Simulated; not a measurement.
# AlP: infrared lines

AlP in the hexagonal space group P6₃mc, a = 3.835 Å and c = 6.299 Å. Zone-centre modes computed with LDA by linear response, at the computed lattice constants. Each line is drawn with a width of 10 cm⁻¹, chosen for the plot; the lines are those of transverse modes, and the longitudinal ones of polar modes lie higher.

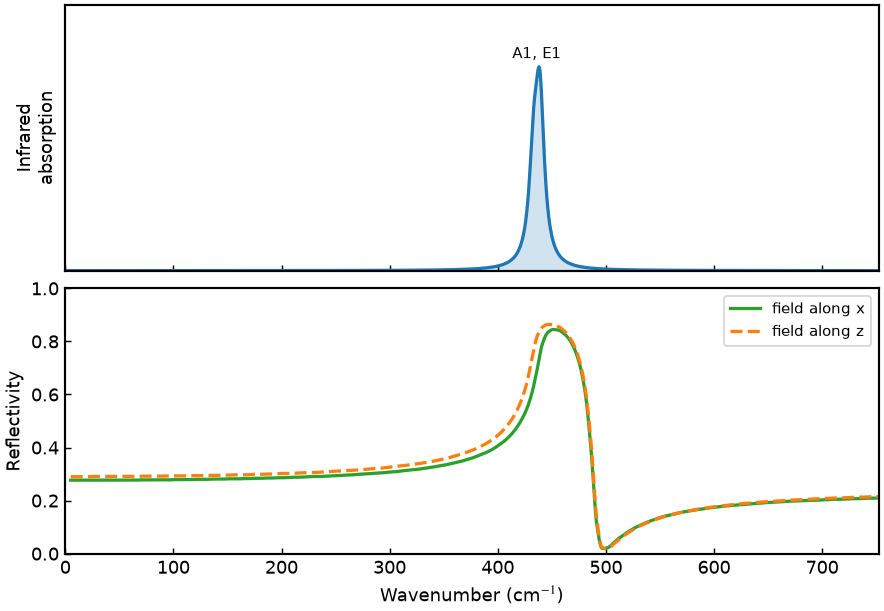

Of the 12 modes at the zone centre three are acoustic. The other 9 lie at six frequencies. The strongest infrared line is the E1 one at 438.9 cm⁻¹. With the field along x more than 80 % of the light is reflected from about 440 to 465 cm⁻¹: the reststrahlen band. The reflectivity treats each mode as an oscillator whose damping is assumed to be 2 % of its frequency.

This is not the usual form of AlP, which has the space group F4̄3m.

Cost of the run (DFPT phonons, LDA, AlP, 4 atoms, k-mesh 9×9×4, cutoff 420 eV): 47 s of wall time on 2 threads of Intel Xeon Platinum 8375C at 2.90GHz (Ice Lake), shared host.
